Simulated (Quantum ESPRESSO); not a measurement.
# InSe: electron bands

Two layers of InSe, a = 4.000 Å in the plane. The plot shows bands taken from a PBE calculation by Quantum ESPRESSO (a plane-wave cutoff of 544 eV and 12 × 12 × 1 k-points). Dots are the computed points. Zero is the top of the valence band.

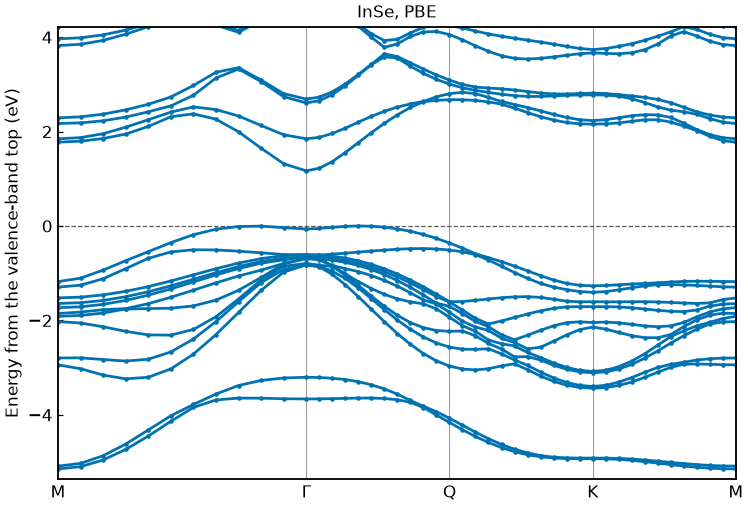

## Exercises

1. Where on the path is the highest filled state?
2. Where is the bottom of the conduction band?
3. Is the gap on this path direct, and how large is it?

## Answers

1. Between Γ and Q (about 36 % of the way from Γ). Another maximum, between Γ and M (about 18 % of the way from Γ), lies only 4 meV lower.
2. At Γ.
3. Indirect, 1.17 eV; the smallest vertical gap is 1.23 eV.

Gaps from PBE tend to fall short of measured ones, often by a third or more. Spin–orbit coupling is left out.

Measured cost of this study's runs, whether or not they are used above (Quantum ESPRESSO's pw.x, PBE+D3(BJ), InSe, 8 atoms, cutoff 544.2 eV), all on 4 MPI ranks of Arm Neoverse V1, shared host:

| run | k-mesh | wall time |
| --- | --- | --- |
| SCF | 12×12×1 | 2.4 min |
| bands at fixed density | – | 4.1 min |

Each time is that of one step. Some steps read the files of earlier runs, which need not all be listed here.

[This study's Quantum ESPRESSO runs used version 7.5.]
